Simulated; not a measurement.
**CH5GaO2: molecular dynamics (part 1 of 2)**

CH5GaO2, computed with UKS PBE/6-31G*.

The geometry comes from this level: PBE0-D4/def2-TZVP.

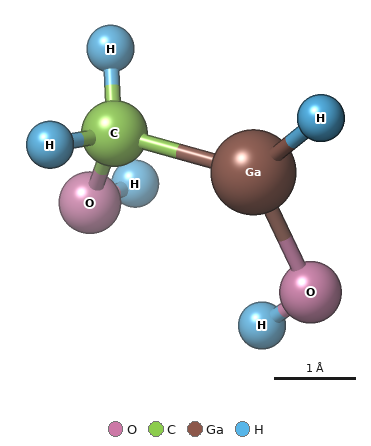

The input geometry (ball-and-stick view, seen at a tilt). Sticks mark near contacts. Bond lengths as drawn: C–Ga 1.99 Å, C–H 1.09 to 1.10 Å, C–O 1.43 Å, Ga–H 1.56 Å, Ga–O 1.79 Å and H–O 0.96 Å.

## Input file
```yaml
crystal:
  periodic: [false, false, false]
  atoms:
    - {symbol: O, position_ang: [-0.414780, 1.141659, -1.071447]}
    - {symbol: C, position_ang: [0.661506, 0.260427, -0.760138]}
    - {symbol: Ga, position_ang: [0.291569, -0.799668, 0.887273]}
    - {symbol: O, position_ang: [-1.229308, -0.304427, 1.695212]}
    - {symbol: H, position_ang: [-1.138469, 0.622854, -1.428841]}
    - {symbol: H, position_ang: [1.532608, 0.896197, -0.576292]}
    - {symbol: H, position_ang: [0.932048, -0.369374, -1.616972]}
    - {symbol: H, position_ang: [1.059671, -1.965815, 1.582369]}
    - {symbol: H, position_ang: [-1.606444, 0.471947, 1.271735]}
basis:
  gaussian: {orbitals: "6-31G*"}
magnetization: {spin_polarized: true, initial_magnetization: 0}
hamiltonian: {xc: {name: PBE}}
md: {timestep: 0.5 fs, n_steps: 30, ensemble: nvt_nose_hoover, temperature: 1500, initial_velocities: maxwell_boltzmann, seed: 733}
```

Launched with:
```bash
dft run in.yaml --threads 4 --pin off --events-out ev --progress --plain --max-ram 10444MiB
```

## Log
```
Functional definition: PBE
  name "PBE"
  cite "Perdew, Burke & Ernzerhof, Phys. Rev. Lett. 77, 3865 (1996) doi:10.1103/PhysRevLett.77.3865"
  parent pbe
  parameter kappa = 0.804
  parameter beta = 0.06672455060314922
  exchange = pbe_x(kappa = kappa, mu = beta*pi^2/3)
  correlation = pbe_c(beta = beta)
1057 factors; their error is unknown
mean field evaluation 1: about -57556.7968 eV, gradient 5.8e1 eV
mean field evaluation 2: about -57470.3518 eV, gradient 1.4e2 eV
mean field evaluation 4: about -57568.4049 eV, gradient 1.2e1 eV
mean field evaluation 8: about -57568.9877 eV, gradient 1.1e-1 eV
mean field evaluation 16: about -57568.9455 eV, gradient 1.2e-4 eV
mean field -57568.94546857 eV, -2115.6197243370 hartree, gradient 3.1e-5 eV, S^2 0.000000; 0 other end points of the search recorded, 0 dependent functions left out
the calculation of the forces begins
reference -57568.94551647 eV, -2115.6197260974 hartree; 29, 29 occupied and 61, 61 virtual orbitals, 1057 factors
md step     0: t =     0.00 fs  T =  1500.0 K  F+E_penalty+E_count = -57568.94546857 eV  E_kin = 1.357230 eV  conserved = -57567.58823858 eV  (30 SCF iters)
these checks for a lower state are left out or cut short: starts, cluster_reference, orbital_swaps, neighbouring_geometries, increment
1057 factors; their error is unknown
mean field -57568.83304219 eV, -2115.6155927438 hartree, gradient 1.2e-5 eV, S^2 0.000000; 0 other end points of the search recorded, 0 dependent functions left out
the calculation of the forces begins
reference -57568.83309009 eV, -2115.6155945043 hartree; 29, 29 occupied and 61, 61 virtual orbitals, 1057 factors
md step     1: t =     0.50 fs  T =  1378.8 K  F+E_penalty+E_count = -57568.83304219 eV  E_kin = 1.247589 eV  conserved = -57567.58545369 eV  (32 SCF iters)
[... from here on the SCF iterations and repeated set-up lines of each step are left out, up to the last step ...]
md step     2: t =     1.00 fs  T =  1185.9 K  F+E_penalty+E_count = -57568.65235695 eV  E_kin = 1.072994 eV  conserved = -57567.57936905 eV  (32 SCF iters)
md step     3: t =     1.50 fs  T =  1018.7 K  F+E_penalty+E_count = -57568.49587061 eV  E_kin = 0.921701 eV  conserved = -57567.57419023 eV  (31 SCF iters)
md step     4: t =     2.00 fs  T =   956.6 K  F+E_penalty+E_count = -57568.43987203 eV  E_kin = 0.865594 eV  conserved = -57567.57432642 eV  (32 SCF iters)
md step     5: t =     2.50 fs  T =   999.6 K  F+E_penalty+E_count = -57568.48333660 eV  E_kin = 0.904429 eV  conserved = -57567.57899873 eV  (32 SCF iters)
md step     6: t =     3.00 fs  T =  1076.8 K  F+E_penalty+E_count = -57568.55785809 eV  E_kin = 0.974328 eV  conserved = -57567.58368289 eV  (32 SCF iters)
md step     7: t =     3.50 fs  T =  1111.4 K  F+E_penalty+E_count = -57568.59082938 eV  E_kin = 1.005591 eV  conserved = -57567.58546994 eV  (32 SCF iters)
md step     8: t =     4.00 fs  T =  1067.5 K  F+E_penalty+E_count = -57568.55004693 eV  E_kin = 0.965876 eV  conserved = -57567.58449349 eV  (32 SCF iters)
md step     9: t =     4.50 fs  T =   954.5 K  F+E_penalty+E_count = -57568.44537223 eV  E_kin = 0.863622 eV  conserved = -57567.58217023 eV  (32 SCF iters)
md step    10: t =     5.00 fs  T =   806.8 K  F+E_penalty+E_count = -57568.30924639 eV  E_kin = 0.730036 eV  conserved = -57567.57973060 eV  (32 SCF iters)
md step    11: t =     5.50 fs  T =   664.0 K  F+E_penalty+E_count = -57568.17795750 eV  E_kin = 0.600758 eV  conserved = -57567.57781843 eV  (32 SCF iters)
md step    12: t =     6.00 fs  T =   558.2 K  F+E_penalty+E_count = -57568.08095795 eV  E_kin = 0.505040 eV  conserved = -57567.57663375 eV  (33 SCF iters)
md step    13: t =     6.50 fs  T =   510.1 K  F+E_penalty+E_count = -57568.03689817 eV  E_kin = 0.461533 eV  conserved = -57567.57618167 eV  (32 SCF iters)
md step    14: t =     7.00 fs  T =   527.6 K  F+E_penalty+E_count = -57568.05292407 eV  E_kin = 0.477402 eV  conserved = -57567.57645205 eV  (33 SCF iters)
md step    15: t =     7.50 fs  T =   605.8 K  F+E_penalty+E_count = -57568.12458062 eV  E_kin = 0.548162 eV  conserved = -57567.57748812 eV  (32 SCF iters)
md step    16: t =     8.00 fs  T =   726.4 K  F+E_penalty+E_count = -57568.23533411 eV  E_kin = 0.657269 eV  conserved = -57567.57931738 eV  (32 SCF iters)
md step    17: t =     8.50 fs  T =   858.3 K  F+E_penalty+E_count = -57568.35681567 eV  E_kin = 0.776576 eV  conserved = -57567.58172761 eV  (32 SCF iters)
md step    18: t =     9.00 fs  T =   962.5 K  F+E_penalty+E_count = -57568.45310621 eV  E_kin = 0.870922 eV  conserved = -57567.58396060 eV  (32 SCF iters)
md step    19: t =     9.50 fs  T =  1006.4 K  F+E_penalty+E_count = -57568.49315648 eV  E_kin = 0.910604 eV  conserved = -57567.58465787 eV  (32 SCF iters)
md step    20: t =    10.00 fs  T =   984.4 K  F+E_penalty+E_count = -57568.47092192 eV  E_kin = 0.890684 eV  conserved = -57567.58269042 eV  (32 SCF iters)
md step    21: t =    10.50 fs  T =   932.2 K  F+E_penalty+E_count = -57568.41969440 eV  E_kin = 0.843514 eV  conserved = -57567.57898129 eV  (31 SCF iters)
md step    22: t =    11.00 fs  T =   908.2 K  F+E_penalty+E_count = -57568.39556931 eV  E_kin = 0.821717 eV  conserved = -57567.57700505 eV  (32 SCF iters)
md step    23: t =    11.50 fs  T =   941.4 K  F+E_penalty+E_count = -57568.42736983 eV  E_kin = 0.851785 eV  conserved = -57567.57910670 eV  (32 SCF iters)
md step    24: t =    12.00 fs  T =  1001.1 K  F+E_penalty+E_count = -57568.48483553 eV  E_kin = 0.905793 eV  conserved = -57567.58296933 eV  (32 SCF iters)
md step    25: t =    12.50 fs  T =  1027.7 K  F+E_penalty+E_count = -57568.51025262 eV  E_kin = 0.929855 eV  conserved = -57567.58476232 eV  (32 SCF iters)
md step    26: t =    13.00 fs  T =   987.7 K  F+E_penalty+E_count = -57568.47258034 eV  E_kin = 0.893693 eV  conserved = -57567.58370268 eV  (32 SCF iters)
md step    27: t =    13.50 fs  T =   890.6 K  F+E_penalty+E_count = -57568.38212906 eV  E_kin = 0.805876 eV  conserved = -57567.58150224 eV  (31 SCF iters)
md step    28: t =    14.00 fs  T =   767.7 K  F+E_penalty+E_count = -57568.26867502 eV  E_kin = 0.694640 eV  conserved = -57567.57968385 eV  (31 SCF iters)
md step    29: t =    14.50 fs  T =   648.1 K  F+E_penalty+E_count = -57568.15899008 eV  E_kin = 0.586397 eV  conserved = -57567.57859732 eV  (32 SCF iters)
these checks for a lower state are left out or cut short: starts, cluster_reference, orbital_swaps, neighbouring_geometries, increment
1057 factors; their error is unknown
mean field -57568.06992900 eV, -2115.5875488516 hartree, gradient 1.0e-5 eV, S^2 0.000000; 0 other end points of the search recorded, 0 dependent functions left out
the calculation of the forces begins
reference -57568.06997544 eV, -2115.5875505582 hartree; 29, 29 occupied and 61, 61 virtual orbitals, 1057 factors
1057 factors; their error is unknown
mean field evaluation 256: about -57567.9731 eV, gradient 5.1e0 eV
mean field -57568.06992900 eV, -2115.5875488516 hartree, gradient 1.0e-5 eV, S^2 0.000000; 1 other end points of the search recorded, 0 dependent functions left out
the calculation of the forces begins
reference -57568.06997544 eV, -2115.5875505582 hartree; 29, 29 occupied and 61, 61 virtual orbitals, 1057 factors
md step    30: t =    15.00 fs  T =   550.7 K  F+E_penalty+E_count = -57568.06992900 eV  E_kin = 0.498273 eV  conserved = -57567.57797818 eV  (31 SCF iters)
```

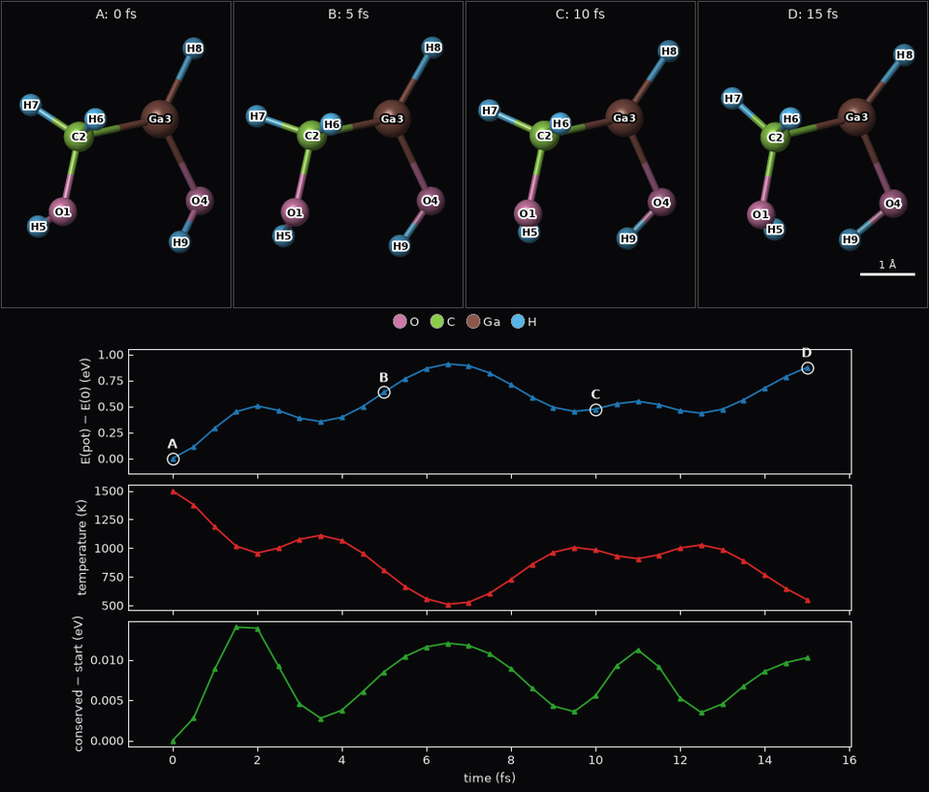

Frames of the molecular dynamics (ball-and-stick, seen at a tilt) above the curves, on which the letters mark them. The trajectory kept here has 31 frames over 15 fs. The temperature starts at 1500 K, ranges from 510 to 1500 K and averages 862 K over the second half. The potential energy ends 0.876 eV above its first value. The conserved quantity stays within 0.014 eV. After an unweighted best fit of the last frame on the first, the root-mean-square displacement is 0.34 Å, and H5 has moved furthest (0.77 Å).

```
Total energy: -57568.06997544 eV, -2115.5875505582 hartree
Atom 0 at    -0.475659     1.158172    -1.044427 Å, force    -1.390765    -2.917133     0.942765 eV/Å
Atom 1 at     0.672765     0.290989    -0.770059 Å, force     1.151558     1.166481     1.161170 eV/Å
Atom 2 at     0.302574    -0.833734     0.892005 Å, force     0.622199     0.953705    -0.532270 eV/Å
Atom 3 at    -1.215948    -0.184561     1.618415 Å, force    -2.149290     0.334739    -1.736247 eV/Å
Atom 4 at    -1.271008     0.536261    -0.672387 Å, force     2.055187     2.160832    -1.517496 eV/Å
Atom 5 at     1.596332     0.957878    -0.620533 Å, force    -1.128852    -0.244788     0.601033 eV/Å
Atom 6 at     1.132381    -0.307894    -1.547188 Å, force    -0.788809    -0.674696    -1.339714 eV/Å
Atom 7 at     1.005415    -1.819852     1.832852 Å, force     0.334359    -0.411837     0.218834 eV/Å
Atom 8 at    -1.824828     0.116953     0.820206 Å, force     1.294413    -0.367304     2.201925 eV/Å
Dipole moment:     0.110117    -0.324920    -0.262236 e Å
```

## Trajectory as extended XYZ (Å, eV, eV/Å), 31 frames, from step=0 to step=30
```
9
Properties=species:S:1:pos:R:3:forces:R:3 step=0 time_fs=0.0 energy=-57568.94547 temperature=1500.0
O    -0.4148    1.1417   -1.0714    0.2680   0.9381   0.2903
C     0.6615    0.2604   -0.7601   -0.0676  -0.1508   0.0209
Ga    0.2916   -0.7997    0.8873    0.3140  -0.0034  -0.2418
O    -1.2293   -0.3044    1.6952   -0.1560  -0.6715   0.8043
H    -1.1385    0.6229   -1.4288   -0.5827  -0.5705  -0.3115
H     1.5326    0.8962   -0.5763    0.2635   0.2082   0.1001
H     0.9320   -0.3694   -1.6170    0.1220  -0.2858  -0.2841
H     1.0597   -1.9658    1.5824    0.0645  -0.1865   0.1470
H    -1.6064    0.4719    1.2717   -0.2257   0.7224  -0.5252
9
Properties=species:S:1:pos:R:3:forces:R:3 step=1 time_fs=0.5 energy=-57568.83304 temperature=1378.8
O    -0.4175    1.1397   -1.0722    1.6508   1.9410   1.0000
C     0.6658    0.2596   -0.7600   -0.2812   0.7529   0.7845
Ga    0.2915   -0.8007    0.8875    0.4037  -0.0609  -0.2064
O    -1.2271   -0.2996    1.6913    0.2569  -1.5009   1.3007
H    -1.1353    0.6440   -1.3932   -1.9025  -1.5595  -0.9033
H     1.5350    0.9165   -0.5670   -0.0155  -0.1214  -0.0296
H     0.8988   -0.3461   -1.6067    0.5363  -0.8953  -1.0495
H     1.0624   -1.9663    1.5946    0.0198  -0.1160   0.1071
H    -1.6172    0.4432    1.2621   -0.6684   1.5601  -1.0036
9
Properties=species:S:1:pos:R:3:forces:R:3 step=2 time_fs=1.0 energy=-57568.65236 temperature=1185.9
O    -0.4200    1.1381   -1.0729    2.9363   2.8319   1.5379
C     0.6700    0.2589   -0.7598   -0.4764   1.6236   1.5853
Ga    0.2914   -0.8017    0.8877    0.4956  -0.1205  -0.1736
O    -1.2248   -0.2950    1.6875    0.6004  -2.0937   1.7155
H    -1.1367    0.6613   -1.3597   -3.1321  -2.4218  -1.3264
H     1.5374    0.9365   -0.5578   -0.2645  -0.4373  -0.1627
H     0.8669   -0.3251   -1.5989    0.9098  -1.4989  -1.8429
H     1.0652   -1.9670    1.6071   -0.0255  -0.0434   0.0644
H    -1.6295    0.4182    1.2500   -1.0438   2.1601  -1.3976
9
Properties=species:S:1:pos:R:3:forces:R:3 step=3 time_fs=1.5 energy=-57568.49587 temperature=1018.7
O    -0.4220    1.1369   -1.0733    3.6657   3.3349   1.7546
C     0.6742    0.2585   -0.7592   -0.6224   2.3188   2.2522
Ga    0.2913   -0.8028    0.8879    0.5903  -0.1792  -0.1461
O    -1.2225   -0.2907    1.6840    0.7454  -2.2860   1.9255
H    -1.1456    0.6729   -1.3293   -3.8193  -2.8767  -1.4355
H     1.5391    0.9555   -0.5490   -0.4641  -0.7167  -0.2907
H     0.8371   -0.3076   -1.5955    1.1991  -1.9817  -2.4982
H     1.0679   -1.9678    1.6198   -0.0701   0.0282   0.0206
H    -1.6443    0.3984    1.2346   -1.2246   2.3584  -1.5824
9
Properties=species:S:1:pos:R:3:forces:R:3 step=4 time_fs=2.0 energy=-57568.43987 temperature=956.6
O    -0.4235    1.1362   -1.0734    3.5027   3.2839   1.6250
C     0.6782    0.2586   -0.7582   -0.7041   2.7072   2.5958
Ga    0.2912   -0.8038    0.8882    0.6871  -0.2343  -0.1257
O    -1.2200   -0.2867    1.6808    0.6082  -2.0329   1.8559
H    -1.1636    0.6776   -1.3024   -3.6316  -2.7575  -1.2094
H     1.5397    0.9728   -0.5409   -0.6046  -0.9438  -0.4059
H     0.8102   -0.2948   -1.5981    1.3829  -2.2286  -2.8308
H     1.0705   -1.9686    1.6325   -0.1125   0.0960  -0.0229
H    -1.6620    0.3842    1.2154   -1.1281   2.1101  -1.4820
9
Properties=species:S:1:pos:R:3:forces:R:3 step=5 time_fs=2.5 energy=-57568.48334 temperature=999.6
O    -0.4245    1.1360   -1.0733    2.5100   2.7599   1.2822
C     0.6821    0.2592   -0.7566   -0.7399   2.7275   2.4980
Ga    0.2912   -0.8049    0.8884    0.7845  -0.2838  -0.1124
O    -1.2175   -0.2831    1.6779    0.2022  -1.4414   1.5274
H    -1.1903    0.6757   -1.2784   -2.6283  -2.1522  -0.7840
H     1.5389    0.9878   -0.5337   -0.6832  -1.1092  -0.5023
H     0.7866   -0.2874   -1.6075    1.4735  -2.1813  -2.7262
H     1.0728   -1.9691    1.6452   -0.1518   0.1579  -0.0651
H    -1.6825    0.3751    1.1926   -0.7671   1.5225  -1.1176
9
Properties=species:S:1:pos:R:3:forces:R:3 step=6 time_fs=3.0 energy=-57568.55786 temperature=1076.8
O    -0.4251    1.1363   -1.0730    1.0901   2.0154   0.9122
C     0.6858    0.2604   -0.7546   -0.7727   2.4194   1.9782
Ga    0.2912   -0.8060    0.8886    0.8795  -0.3262  -0.1053
O    -1.2149   -0.2796    1.6752   -0.3739  -0.7034   1.0394
H    -1.2233    0.6686   -1.2563   -1.2030  -1.3255  -0.3462
H     1.5364    1.0001   -0.5278   -0.7012  -1.2087  -0.5759
H     0.7665   -0.2852   -1.6234    1.5067  -1.8714  -2.2070
H     1.0747   -1.9693    1.6577   -0.1870   0.2127  -0.1052
H    -1.7048    0.3696    1.1672   -0.2384   0.7877  -0.5903
9
Properties=species:S:1:pos:R:3:forces:R:3 step=7 time_fs=3.5 energy=-57568.59083 temperature=1111.4
O    -0.4255    1.1368   -1.0726   -0.3245   1.2844   0.6339
C     0.6894    0.2620   -0.7521   -0.8451   1.8961   1.1769
Ga    0.2912   -0.8070    0.8888    0.9683  -0.3607  -0.1031
O    -1.2124   -0.2763    1.6727   -0.9961   0.0066   0.5099
H    -1.2592    0.6584   -1.2350    0.2220  -0.5254  -0.0143
H     1.5322    1.0096   -0.5232   -0.6611  -1.2418  -0.6245
H     0.7500   -0.2874   -1.6446    1.5175  -1.3993  -1.4156
H     1.0762   -1.9690    1.6699   -0.2174   0.2596  -0.1427
H    -1.7276    0.3660    1.1403    0.3363   0.0805  -0.0206
9
Properties=species:S:1:pos:R:3:forces:R:3 step=8 time_fs=4.0 energy=-57568.55005 temperature=1067.5
O    -0.4260    1.1375   -1.0720   -1.4803   0.6835   0.4766
C     0.6928    0.2641   -0.7494   -0.9802   1.2837   0.2742
Ga    0.2913   -0.8081    0.8890    1.0479  -0.3870  -0.1042
O    -1.2100   -0.2730    1.6703   -1.5677   0.5861   0.0260
H    -1.2946    0.6469   -1.2137    1.4011   0.1210   0.1837
H     1.5265    1.0161   -0.5201   -0.5653  -1.2099  -0.6474
H     0.7372   -0.2930   -1.6692    1.5238  -0.8794  -0.5333
H     1.0771   -1.9680    1.6819   -0.2423   0.2981  -0.1770
H    -1.7497    0.3626    1.1134    0.8629  -0.4962   0.5015
9
Properties=species:S:1:pos:R:3:forces:R:3 step=9 time_fs=4.5 energy=-57568.44537 temperature=954.5
O    -0.4267    1.1383   -1.0714   -2.3064   0.2316   0.4190
C     0.6960    0.2664   -0.7467   -1.1803   0.6742  -0.5867
Ga    0.2914   -0.8092    0.8892    1.1159  -0.4046  -0.1074
O    -1.2079   -0.2695    1.6678   -2.0364   1.0020  -0.3688
H    -1.3266    0.6357   -1.1920    2.2665   0.5897   0.2701
H     1.5194    1.0197   -0.5186   -0.4163  -1.1158  -0.6447
H     0.7280   -0.3008   -1.6950    1.5275  -0.3959   0.2960
H     1.0775   -1.9663    1.6933   -0.2611   0.3280  -0.2075
H    -1.7696    0.3580    1.0878    1.2906  -0.9091   0.9300
```

Cost: the run behind this (9 atoms in its input) took 53 s (wall time) on 4 threads of Arm Neoverse V2. The host was shared, so the time is rough. The program was a development build.
